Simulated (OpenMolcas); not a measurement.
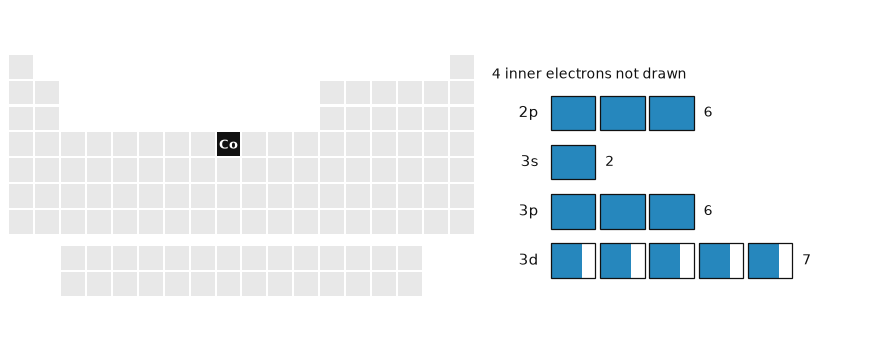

*Left, the place of cobalt in the periodic table; right, the outer shells of the leading configuration of the lowest level: a box for each of the 2l + 1 orbitals, shaded by the share of the shell that is filled, with the electron count at the right.*

## Multiconfigurational calculation for Co²⁺

Co²⁺, among 6 point charges of −1.5 e at 1.9 Å, octahedron (Oh), whose field is part of the energies. Computed at this level: state-averaged CASSCF, active space 7 electrons in the shell 3d, basis ANO-RCC-VDZP, DKH2 scalar Hamiltonian, spin-orbit coupling by RASSI with atomic mean-field integrals (OpenMolcas).

Summary:

| quantity | value |
| --- | --- |
| outcome | converged |
| energy of the lowest spin-free term | −1396.04445 hartree |
| energy of the lowest spin-orbit level | −1396.04772 hartree |
| largest spread among components of a term | 0.0 cm⁻¹ |
| hardware | 1 thread of Arm Neoverse V2, 24 GiB of memory available, shared host |
| wall time | 8.4 s |

Remarks:

Without dynamic correlation the splittings between terms come out too large, often by 20 to 50 %. Limits: point charges lack covalency, field too small at true ligand charges; small active space favours high spin, ground spin may be wrong.

Input file:
```
&GATEWAY
Coord
1

Co 0.0 0.0 0.0
Basis=ANO-RCC-VDZP
Group=XYZ
NoMove
AngMom=0.0 0.0 0.0
AMFI
XField
3 Angstrom 0
1.900000 0.000000 0.000000 -1.500000
0.000000 1.900000 0.000000 -1.500000
0.000000 0.000000 1.900000 -1.500000
&SEWARD
&RASSCF
FileOrb=start.orb
Symmetry=1
Spin=4
nActEl=7 0 0
Inactive=3 6
Ras2=5 0
CIRoot=10 10 1
SDav=10
CIMx=300
Iter=120 100
PrWF=0.3
OrbListing=Nothing
MaxOrb=0
>>> COPY $Project.JobIph JOB001
&RASSCF
FileOrb=start.orb
Symmetry=1
Spin=2
nActEl=7 0 0
Inactive=3 6
Ras2=5 0
CIRoot=40 40 1
SDav=40
CIMx=300
Iter=120 100
PrWF=0.3
OrbListing=Nothing
MaxOrb=0
>>> COPY $Project.JobIph JOB002
&RASSI
NrOfJobIphs=2 10 40
1 2 3 4 5 6 7 8 9 10
1 2 3 4 5 6 7 8 9 10 11 12 13 14 15 16 17 18 19 20 21 22 23 24 25 26 27
28 29 30 31 32 33 34 35 36 37 38 39 40
IphNames
JOB001
JOB002
EJob
SpinOrbit
DIPRint=1.0
SOCoupling=1000.0
Subsets=2
Property=9
'ANGMOM' 1 'ANGMOM' 2 'ANGMOM' 3 'MLTPL  1' 1 'MLTPL  1' 2 'MLTPL  1' 3
'AMFI' 1 'AMFI' 2 'AMFI' 3
SOProperty=3
'ANGMOM' 1 'ANGMOM' 2 'ANGMOM' 3
```

The file start.orb holds starting orbitals from an earlier step. A driver script formed the levels outside the program, from RASSI's spin-orbit matrix and the active-space energies, averaged over the components of each term or state.

Run as:
```bash
OMP_NUM_THREADS=1 MOLCAS_MEM=1689 MOLCAS_PROJECT=a pymolcas a.inp > a.log  # once for each step of the input, in one work folder
```

Output (extracts):
```
--- SEWARD ---
Basis set label: CO.ANO-RCC...5S4P2D1F.

      Electronic valence basis set:
      ------------------
      Associated Effective Charge  27.000000 au
      Associated Actual Charge     27.000000 au
      Nuclear Model: Point charge

      Shell  nPrim  nBasis  Cartesian Spherical Contaminant
         s      21       5        X
         p      15       4        X
         d      10       2                 X
         f       6       1                 X
                  Relativistic Douglas-Kroll-Hess integrals:
                    - DKH order of Hamiltonian: 2
                    - DKH order of Properties : 0
                  Atomic mean-field integrals
--- RASSCF ---
Wave function specifications:
      -----------------------------

      Number of closed shell electrons          18
      Number of electrons in active shells       7
      Max number of holes in RAS1 space          0
      Max nr of electrons in RAS3 space          0
      Number of inactive orbitals                9
      Number of active orbitals                  5
      Number of secondary orbitals              20
      Spin quantum number                      1.5
      State symmetry                             1
Orbital specifications:
      -----------------------

      Symmetry species                           1   2
                                                ag  au
      Frozen orbitals                            0   0
      Inactive orbitals                          3   6
      Active orbitals                            5   0
      RAS1 orbitals                              0   0
      RAS2 orbitals                              5   0
      RAS3 orbitals                              0   0
      Secondary orbitals                         7  13
      Deleted orbitals                           0   0
      Number of basis functions                 15  19
      Number of CSFs                            10
      Number of root(s) required                10
      Iter CI   SX   CI       RASSCF       Energy    max ROT     max BLB   max BLB  Level Ln srch  Step   QN
          iter iter root      energy       change     param      element    value   shift minimum  type update
 Nr of preliminary CI iterations:   1
      Total energies have been shifted. Add                -1000.00 au
        1   1    6    0  -395.94897636    0.00E+00  -7.35E-02    6  13 1  2.49E-01*  0.61   0.00    SX    NO
        2   1    6    0  -395.99314398   -4.42E-02*  2.57E-02    4  10 2  1.58E-01*  0.82   0.00    SX    NO
        3   1    5    0  -396.00279671   -9.65E-03* -1.37E-02    5  11 2 -4.63E-02*  0.72   0.00    SX    NO
        4   1    5    0  -396.00439837   -1.60E-03* -5.52E-03    6  12 2  2.67E-02*  0.76   0.00    SX    NO
        5   1    5    0  -396.00474048   -3.42E-04* -1.91E-03    6  12 2 -1.04E-02*  0.74   0.71    QN   YES
        6   1    4    0  -396.00482161   -8.11E-05* -5.68E-04    6  13 1  1.73E-03*  0.75   1.06    QN   YES
        7   1    4    0  -396.00482495   -3.33E-06* -3.60E-04    8  15 1  5.33E-04*  0.75   1.63    LS   YES
        8   1    4    0  -396.00482554   -5.92E-07*  9.81E-05    7  14 1 -3.81E-04*  0.75   1.00    QN   YES
        9   1    3    0  -396.00482569   -1.55E-07* -1.58E-05    4  11 1 -4.94E-05   0.75   1.12    QN   YES
       10   1    3    0  -396.00482569   -2.87E-09  -1.71E-06    4  10 2 -1.28E-05   0.75   1.10    QN   YES
      Convergence after 10 iterations
       11   1    3    0  -396.00482569   -1.08E-10  -1.71E-06    6  12 2 -3.36E-06   0.75   1.10    QN   YES
      Natural orbitals and occupation numbers for root  1
      sym 1:   1.128671   1.000000   1.871329   1.871329   1.128671
      Natural orbitals and occupation numbers for root  2
      sym 1:   1.884471   1.000000   1.884471   1.115529   1.115529
      Natural orbitals and occupation numbers for root  3
      sym 1:   1.883501   1.883501   1.116499   1.000000   1.116499
::    RASSCF root number  1 Total energy:  -1396.04444654
::    RASSCF root number  2 Total energy:  -1396.04444654
::    RASSCF root number  3 Total energy:  -1396.04444654
::    RASSCF root number  4 Total energy:  -1396.02558439
::    RASSCF root number  5 Total energy:  -1396.02558439
::    RASSCF root number  6 Total energy:  -1396.02558439
::    RASSCF root number  7 Total energy:  -1396.00253571
::    RASSCF root number  8 Total energy:  -1395.94520948
::    RASSCF root number  9 Total energy:  -1395.94520948
::    RASSCF root number 10 Total energy:  -1395.94520948
--- RASSCF ---
Wave function specifications:
      -----------------------------

      Number of closed shell electrons          18
      Number of electrons in active shells       7
      Max number of holes in RAS1 space          0
      Max nr of electrons in RAS3 space          0
      Number of inactive orbitals                9
      Number of active orbitals                  5
      Number of secondary orbitals              20
      Spin quantum number                      0.5
      State symmetry                             1
Orbital specifications:
      -----------------------

      Symmetry species                           1   2
                                                ag  au
      Frozen orbitals                            0   0
      Inactive orbitals                          3   6
      Active orbitals                            5   0
      RAS1 orbitals                              0   0
      RAS2 orbitals                              5   0
      RAS3 orbitals                              0   0
      Secondary orbitals                         7  13
      Deleted orbitals                           0   0
      Number of basis functions                 15  19
      Number of CSFs                            40
      Number of root(s) required                40
      Iter CI   SX   CI       RASSCF       Energy    max ROT     max BLB   max BLB  Level Ln srch  Step   QN
          iter iter root      energy       change     param      element    value   shift minimum  type update
 Nr of preliminary CI iterations:   1
      Total energies have been shifted. Add                -1000.00 au
        1   1    3    0  -395.88366354    0.00E+00   4.73E-03    4  11 1 -1.51E-02*  0.74   0.00    SX    NO
        2   1    5    0  -395.88397330   -3.10E-04* -1.05E-03    4  12 2 -1.25E-02*  0.73   0.00    SX    NO
        3   1    5    0  -395.88401834   -4.50E-05* -8.14E-04    4  11 1 -2.60E-03*  0.74   0.00    SX    NO
        4   1    5    0  -395.88402607   -7.73E-06*  2.76E-04    4  12 2 -2.05E-03*  0.73   0.00    SX    NO
        5   1    4    0  -395.88402752   -1.45E-06*  1.05E-04    4  12 2  6.02E-04*  0.73   0.70    QN   YES
        6   1    3    0  -395.88402788   -3.59E-07* -1.07E-05    4  12 2 -5.06E-05   0.73   1.03    QN   YES
        7   1    3    0  -395.88402789   -4.62E-09   3.72E-06    4  12 2 -1.94E-05   0.73   1.34    QN   YES
      Convergence after  7 iterations
        8   1    3    0  -395.88402789   -3.89E-10   3.72E-06    4  11 1  1.28E-06   0.73   1.34    QN   YES
      Natural orbitals and occupation numbers for root  1
      sym 1:   1.910451   1.055630   1.854478   1.878503   0.300937
      Natural orbitals and occupation numbers for root  2
      sym 1:   1.851837   1.907810   0.300937   1.883785   1.055630
      Natural orbitals and occupation numbers for root  3
      sym 1:   1.763539   1.074321   1.805413   1.244949   1.111778
::    RASSCF root number  1 Total energy:  -1395.96394665
::    RASSCF root number  2 Total energy:  -1395.96394665
::    RASSCF root number  3 Total energy:  -1395.95253788
::    RASSCF root number  4 Total energy:  -1395.95253788
::    RASSCF root number  5 Total energy:  -1395.95253788
::    RASSCF root number  6 Total energy:  -1395.95163575
::    RASSCF root number  7 Total energy:  -1395.95163575
::    RASSCF root number  8 Total energy:  -1395.95163575
::    RASSCF root number  9 Total energy:  -1395.94290775
::    RASSCF root number 10 Total energy:  -1395.92610956
::    RASSCF root number 11 Total energy:  -1395.92610956
::    RASSCF root number 12 Total energy:  -1395.92610956
::    RASSCF root number 13 Total energy:  -1395.91983070
::    RASSCF root number 14 Total energy:  -1395.91983070
::    RASSCF root number 15 Total energy:  -1395.91983070
::    RASSCF root number 16 Total energy:  -1395.91874442
::    RASSCF root number 17 Total energy:  -1395.91874442
::    RASSCF root number 18 Total energy:  -1395.91874442
::    RASSCF root number 19 Total energy:  -1395.91268713
::    RASSCF root number 20 Total energy:  -1395.91268713
::    RASSCF root number 21 Total energy:  -1395.90253162
::    RASSCF root number 22 Total energy:  -1395.90253162
::    RASSCF root number 23 Total energy:  -1395.90177798
::    RASSCF root number 24 Total energy:  -1395.90177798
::    RASSCF root number 25 Total energy:  -1395.90177798
::    RASSCF root number 26 Total energy:  -1395.90041446
::    RASSCF root number 27 Total energy:  -1395.90041446
::    RASSCF root number 28 Total energy:  -1395.90041446
::    RASSCF root number 29 Total energy:  -1395.83470340
::    RASSCF root number 30 Total energy:  -1395.83470340
--- RASSI ---
SPIN-FREE ENERGIES:
  (Shifted by EMIN (a.u.) =      -1396.0444465376)

 SF State       Relative EMIN(au)   Rel lowest level(eV)    D:o, cm**(-1)      L_eff

     1             0.0000000000        0.0000000000              0.0000         3.0
     2             0.0000000000        0.0000000000              0.0000         3.0
     3             0.0000000000        0.0000000000              0.0000         3.0
     4             0.0188621448        0.5132651072           4139.7623         3.0
     5             0.0188621448        0.5132651072           4139.7623         3.0
     6             0.0188621448        0.5132651072           4139.7623         3.0
     7             0.0419108248        1.1404516418           9198.3628         3.0
    11             0.0804998910        2.1905136271          17667.6839         4.0
    12             0.0804998910        2.1905136271          17667.6839         4.0
    13             0.0919086559        2.5009619347          20171.6184         4.2
    14             0.0919086559        2.5009619347          20171.6184         4.2
    15             0.0919086559        2.5009619347          20171.6184         4.2
    16             0.0928107835        2.5255100772          20369.6125         3.9
    17             0.0928107835        2.5255100772          20369.6125         3.9
    18             0.0928107835        2.5255100772          20369.6125         3.9
    10             0.0992370569        2.7003778863          21780.0165         1.0
     8             0.0992370569        2.7003778863          21780.0165         1.0
     9             0.0992370569        2.7003778863          21780.0165         1.0
    19             0.1015387826        2.7630110334          22285.1869         4.0
    20             0.1183369727        3.2201130719          25971.9635         2.8
    21             0.1183369727        3.2201130719          25971.9635         2.8
    22             0.1183369727        3.2201130719          25971.9635         2.8
    23             0.1246158335        3.3909695783          27350.0141         4.8
    24             0.1246158335        3.3909695783          27350.0141         4.8
    25             0.1246158335        3.3909695783          27350.0141         4.8
    26             0.1257021186        3.4205289005          27588.4261         4.5
    27             0.1257021186        3.4205289005          27588.4261         4.5
    28             0.1257021186        3.4205289005          27588.4261         4.5
    29             0.1317594113        3.5853562334          28917.8482         4.6
    30             0.1317594113        3.5853562334          28917.8482         4.6
    31             0.1419149163        3.8617016019          31146.7239         2.7
    32             0.1419149163        3.8617016019          31146.7239         2.7
    33             0.1426685596        3.8822092807          31312.1295         4.2
    34             0.1426685596        3.8822092807          31312.1295         4.2
    35             0.1426685596        3.8822092807          31312.1295         4.2
    36             0.1440320806        3.9193125766          31611.3878         2.9
    37             0.1440320806        3.9193125766          31611.3878         2.9
    38             0.1440320806        3.9193125766          31611.3878         2.9
    39             0.2097431413        5.7074016296          46033.2986         3.0
    40             0.2097431413        5.7074016296          46033.2986         3.0
Eigenvalues of complex Hamiltonian:
   -----------------------------------
  (Shifted by EMIN (a.u.) =      -1396.0444465376)

 SO State       Relative EMIN(au)   Rel lowest level(eV)    D:o, cm**(-1)     J-value

     1            -0.0032723890        0.0000000000              0.0000         3.5
     2            -0.0032723890        0.0000000000              0.0000         3.5
     3            -0.0016633684        0.0437836802            353.1392         2.8
     4            -0.0016633684        0.0437836802            353.1392         2.9
     5            -0.0016633684        0.0437836802            353.1392         3.7
     6            -0.0016633684        0.0437836802            353.1392         3.4
     7             0.0010259758        0.1169644635            943.3820         2.7
     8             0.0010259758        0.1169644635            943.3820         2.7
     9             0.0010259758        0.1169644635            943.3820         2.5
    10             0.0010259758        0.1169644635            943.3820         2.5
    11             0.0016494180        0.1339291892           1080.2118         2.3
    12             0.0016494180        0.1339291892           1080.2118         2.3
    13             0.0182702845        0.5862060086           4728.0703         2.9
    14             0.0182702845        0.5862060086           4728.0703         2.9
    15             0.0186357329        0.5961503654           4808.2770         2.6
    16             0.0186357329        0.5961503653           4808.2770         2.6
    17             0.0186357329        0.5961503654           4808.2770         2.9
    18             0.0186357329        0.5961503654           4808.2770         2.9
    19             0.0190265753        0.6067857298           4894.0570         2.7
    20             0.0190265753        0.6067857298           4894.0570         2.5
    21             0.0190265753        0.6067857298           4894.0570         2.7
    22             0.0190265753        0.6067857298           4894.0570         2.5
    23             0.0198905828        0.6302965702           5083.6847         2.5
    24             0.0198905828        0.6302965702           5083.6847         2.5
    25             0.0422040700        1.2374774912           9980.9291         2.5
    26             0.0422040700        1.2374774912           9980.9291         2.6
    27             0.0422040700        1.2374774912           9980.9291         2.6
    28             0.0422040700        1.2374774912           9980.9291         2.5
    29             0.0800557242        2.2674734725          18288.4069         3.6
    30             0.0800557242        2.2674734725          18288.4069         3.6
    31             0.0800557242        2.2674734725          18288.4069         3.0
    32             0.0800557242        2.2674734725          18288.4069         3.0
    33             0.0901233141        2.5414265487          20497.9875         3.1
    34             0.0901233141        2.5414265487          20497.9875         3.0
    35             0.0901233141        2.5414265486          20497.9875         4.1
    36             0.0901233141        2.5414265486          20497.9875         4.1
    37             0.0929700656        2.6188906053          21122.7772         3.5
    38             0.0929700656        2.6188906053          21122.7772         3.5
    39             0.0932079116        2.6253627250          21174.9784         3.3
    40             0.0932079116        2.6253627250          21174.9784         3.3
    41             0.0932079116        2.6253627249          21174.9784         2.9
Weights of the five most important spin-orbit-free states for each spin-orbit state.

 SO State  Total energy (au)           Spin-free states, spin, and weights
 -------------------------------------------------------------------------------------------------------
    1        -0.003272       1 1.5  0.3314    3 1.5  0.3314    2 1.5  0.3314    6 1.5  0.0015    5 1.5  0.0015
    2        -0.003272       1 1.5  0.3314    3 1.5  0.3314    2 1.5  0.3314    6 1.5  0.0015    4 1.5  0.0015
    3        -0.001663       3 1.5  0.5433    2 1.5  0.2944    1 1.5  0.1439    4 1.5  0.0061    5 1.5  0.0059
    4        -0.001663       2 1.5  0.3967    3 1.5  0.3909    1 1.5  0.1941    5 1.5  0.0060    4 1.5  0.0058
    5        -0.001663       1 1.5  0.5569    2 1.5  0.2300    3 1.5  0.1947    6 1.5  0.0065    4 1.5  0.0054
    6        -0.001663       1 1.5  0.4139    2 1.5  0.3878    3 1.5  0.1799    6 1.5  0.0060    5 1.5  0.0057
    7         0.001026       3 1.5  0.4792    2 1.5  0.3741    1 1.5  0.1113    6 1.5  0.0161    5 1.5  0.0096
    8         0.001026       2 1.5  0.4329    3 1.5  0.4284    1 1.5  0.1034    6 1.5  0.0172    4 1.5  0.0088
    9         0.001026       1 1.5  0.5295    2 1.5  0.2700    3 1.5  0.1650    4 1.5  0.0151    5 1.5  0.0128
   10         0.001026       1 1.5  0.5420    3 1.5  0.2135    2 1.5  0.2091    5 1.5  0.0148    4 1.5  0.0129
   11         0.001649       1 1.5  0.3313    3 1.5  0.3313    2 1.5  0.3313    6 1.5  0.0019    4 1.5  0.0019
   12         0.001649       3 1.5  0.3313    1 1.5  0.3313    2 1.5  0.3313    5 1.5  0.0019    6 1.5  0.0019
```

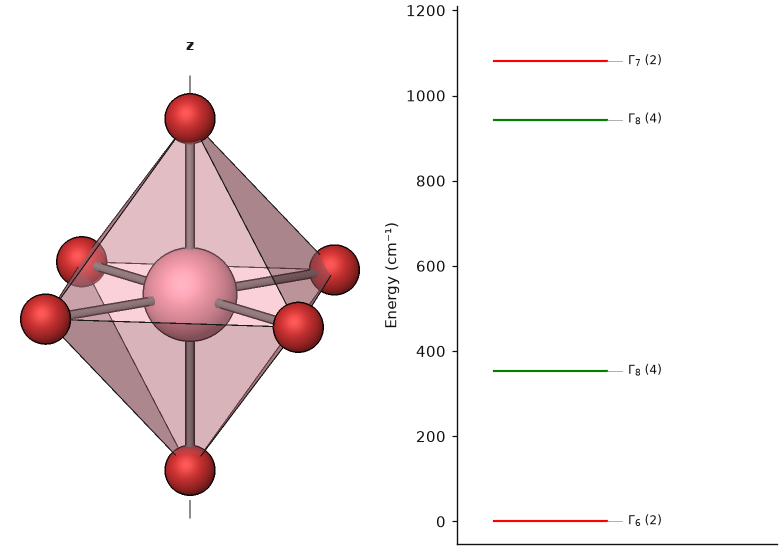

*Co²⁺ (3d⁷) among 6 point charges of −1.5 e at 1.9 Å, arranged as: octahedron (Oh), with its levels. Labels give the representation in O, Td, D4 or D3 as the site allows (double group for half-integer spin) where it could be assigned and, in brackets, the degeneracy; spin-free states, where drawn, share the zero of the spin-orbit levels.*

The ground level is Γ₆, a Kramers doublet, 100 % from states of spin multiplicity 4. Its principal g values are 4.59, 4.59 and 4.59, isotropic. The next level lies at 353 cm⁻¹ (Γ₈).
